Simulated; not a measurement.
# Bands of TlCl along high-symmetry lines, by element

TlCl (space group Pm3̄m, No. 221), with a = 3.834 Å. Calculated with the PBE functional and spin–orbit coupling (a plane-wave cutoff of 420 eV and 8 × 8 × 8 k-points). The size of the dots shows how much of each state lies on each element, as shares of the weight projected on atoms.

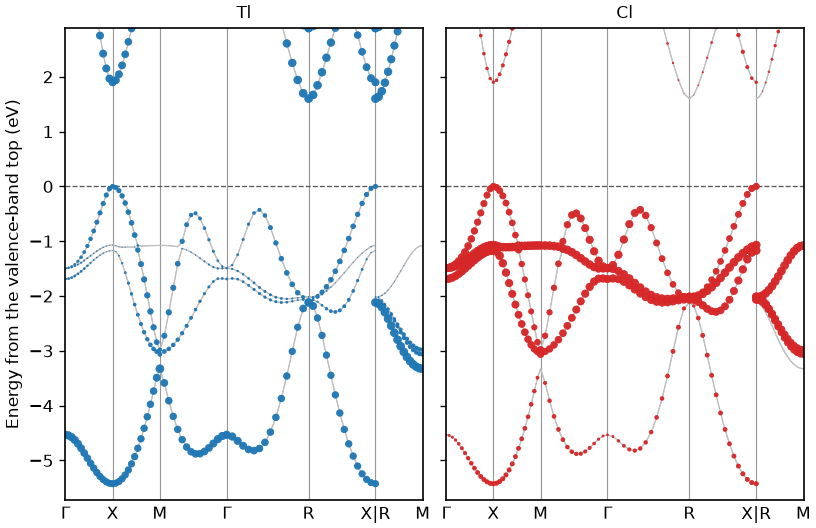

At the valence-band top, at X, 66 % of the weight lies on Cl and 34 % on Tl. At the conduction-band bottom, at R, nearly all of the weight lies on Tl. Along this path the valence-band top lies at X and the conduction-band bottom at R. That makes an indirect gap of 1.60 eV. Vertical transitions start at 1.90 eV, at X. PBE as a rule gives too small a gap, so the measured one is probably larger.

Cost of the run (SCF, bands and DOS, PBE, spin-orbit, TlCl, 2 atoms, k-mesh 8×8×8, cutoff 420 eV, dense mesh 12×12×12): 16 s of wall time on 4 threads of Arm Neoverse V2, shared host.
